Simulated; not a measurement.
# Phonon dispersion of KI by LDA, PBE+D3(BJ) and PBE

KI (space group Fm3̄m, No. 225). Each set was computed in Quantum ESPRESSO at the lattice constants that its functional gives at zero pressure. All runs share their settings: phonons from the forces in 2 × 2 × 2 supercells with displaced atoms (a plane-wave cutoff of 544 eV and 4 × 4 × 4 k-points for the unit cell).

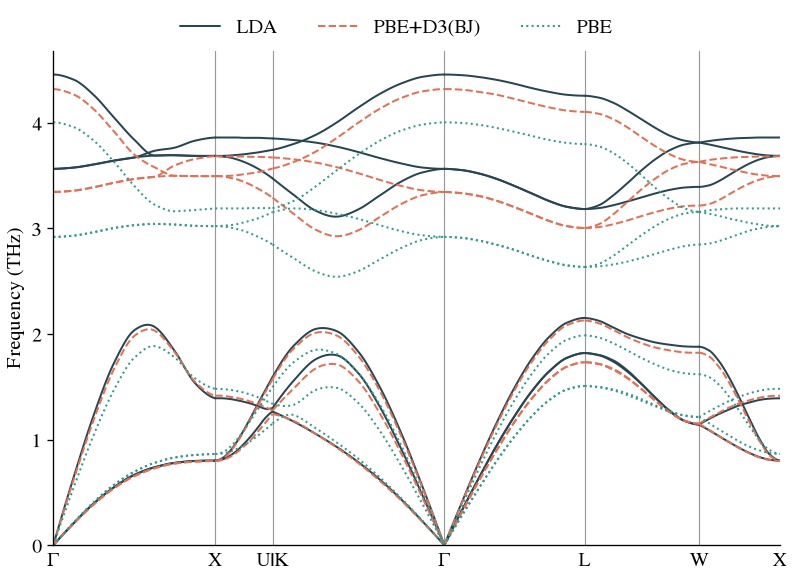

| functional | lattice constants | highest frequency on the path |
| --- | --- | --- |
| LDA | a = 6.784 Å | 4.46 THz |
| PBE+D3(BJ) | a = 6.945 Å | 4.32 THz |
| PBE | a = 7.085 Å | 4.01 THz |

LDA has the smallest cell and the highest top frequency, PBE the largest cell and the lowest: 13.9 % more volume goes with a top frequency 10.2 % lower. At X the lowest branch lies at 0.80 THz (LDA), 0.80 THz (PBE+D3(BJ)) and 0.86 THz (PBE).

Wall times in the study that this comes from, which may hold more runs than are used here (KI, cutoff 40 Ry), on shared hosts:

| program | run | level | atoms | k-mesh | supercell | hardware | runs | wall time |
| --- | --- | --- | --- | --- | --- | --- | --- | --- |
| Quantum ESPRESSO's pw.x | SCF | LDA | 2 | 4×4×4 to 8×8×8 | – | 8 MPI ranks of Arm Neoverse N1 | 2 | 3.9 to 19 s each |
| Quantum ESPRESSO's pw.x | cell relaxation | LDA | 2 | 6×6×6 | – | 8 MPI ranks of Arm Neoverse N1 | 1 | 44 s |
| Quantum ESPRESSO's ph.x | phonons by linear response | LDA | 2 | 8×8×8 | – | 8 MPI ranks of Arm Neoverse N1 | 1 | 2.6 min |
| Quantum ESPRESSO's pw.x | SCF | LDA | 16 in the unit cell | 2×2×2 | 2×2×2 | 4 MPI ranks of Arm Neoverse N1 | 2 | 7.2 to 8.1 min each |
| Quantum ESPRESSO's pw.x | SCF | PBE+D3(BJ) | 2 | 4×4×4 to 8×8×8 | – | 4 MPI ranks of Intel Xeon Platinum 8259CL at 2.50GHz (Skylake/Cascade Lake) | 2 | 5.9 to 17 s each |
| Quantum ESPRESSO's pw.x | cell relaxation | PBE+D3(BJ) | 2 | 6×6×6 | – | 4 MPI ranks of Intel Xeon Platinum 8259CL at 2.50GHz (Skylake/Cascade Lake) | 1 | 49 s |
| Quantum ESPRESSO's d3hess.x | Hessian of the dispersion term | PBE+D3(BJ) | 2 | 8×8×8 | – | 1 thread of Intel Xeon Platinum 8259CL at 2.50GHz (Skylake/Cascade Lake) | 1 | 2.3 s |
| Quantum ESPRESSO's ph.x | phonons by linear response | PBE+D3(BJ) | 2 | 8×8×8 | – | 4 MPI ranks of Intel Xeon Platinum 8259CL at 2.50GHz (Skylake/Cascade Lake) | 1 | 2.5 min |
| Quantum ESPRESSO's pw.x | SCF | PBE+D3(BJ) | 16 in the unit cell | 2×2×2 | 2×2×2 | 2 MPI ranks of Intel Xeon Platinum 8259CL at 2.50GHz (Skylake/Cascade Lake) | 2 | 5.5 to 5.8 min each |
| Quantum ESPRESSO's pw.x | SCF | PBE | 2 | 4×4×4 to 8×8×8 | – | 8 MPI ranks of Arm Neoverse V1 | 2 | 3.1 to 8.1 s each |
| Quantum ESPRESSO's pw.x | cell relaxation | PBE | 2 | 6×6×6 | – | 8 MPI ranks of Arm Neoverse V1 | 1 | 24 s |
| Quantum ESPRESSO's ph.x | phonons by linear response | PBE | 2 | 8×8×8 | – | 8 MPI ranks of Arm Neoverse V1 | 1 | 99 s |
| Quantum ESPRESSO's pw.x | SCF | PBE | 16 in the unit cell | 2×2×2 | 2×2×2 | 4 MPI ranks of Arm Neoverse V1 | 1 | 4.7 min |

Each time is that of one step. Some steps read the files of earlier runs, which need not all be listed here.

[This study's Quantum ESPRESSO runs used version 7.5.]
